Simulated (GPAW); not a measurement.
# Electron bands of MgS

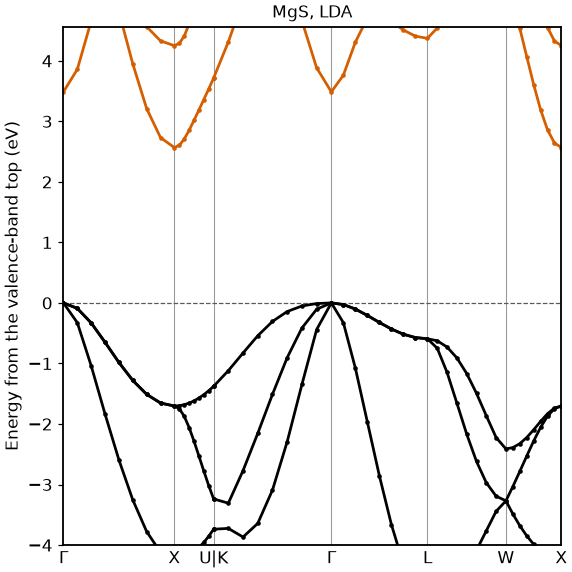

Niningerite (MgS), cubic, space group Fm3̄m (No. 225), a = 5.203 Å. The bands below were computed with LDA in GPAW (a plane-wave cutoff of 450 eV). Dots are the computed points. Zero is the top of the valence band.

On the lines shown, the highest filled state is at Γ, the lowest empty one at X. That makes an indirect gap of 2.57 eV. Vertical transitions start at 3.49 eV, at Γ. LDA as a rule gives too small a gap, so the measured one is probably larger.

| point | highest filled (eV) | lowest empty (eV) | difference (eV) |
| --- | --- | --- | --- |
| Γ | 0.00 | 3.49 | 3.49 |
| X | −1.70 | 2.57 | 4.27 |
| U | −1.38 | 3.72 | 5.09 |
| K | −1.38 | 3.72 | 5.09 |
| L | −0.59 | 4.37 | 4.96 |
| W | −2.41 | 5.08 | 7.49 |

Some of these levels lie outside the frame of the plot.

Wall times in the study that this comes from, which may hold more runs than are used here (GPAW, LDA, MgS, 2 atoms, cutoff 450 eV), all on 4 MPI ranks of Arm Neoverse V2, shared host:

| run | k-mesh | wall time |
| --- | --- | --- |
| SCF | 8×8×8 | 3.7 s |
| bands | – | 4.1 s |

Each time is that of one step. Some steps read the files of earlier runs, which need not all be listed here.
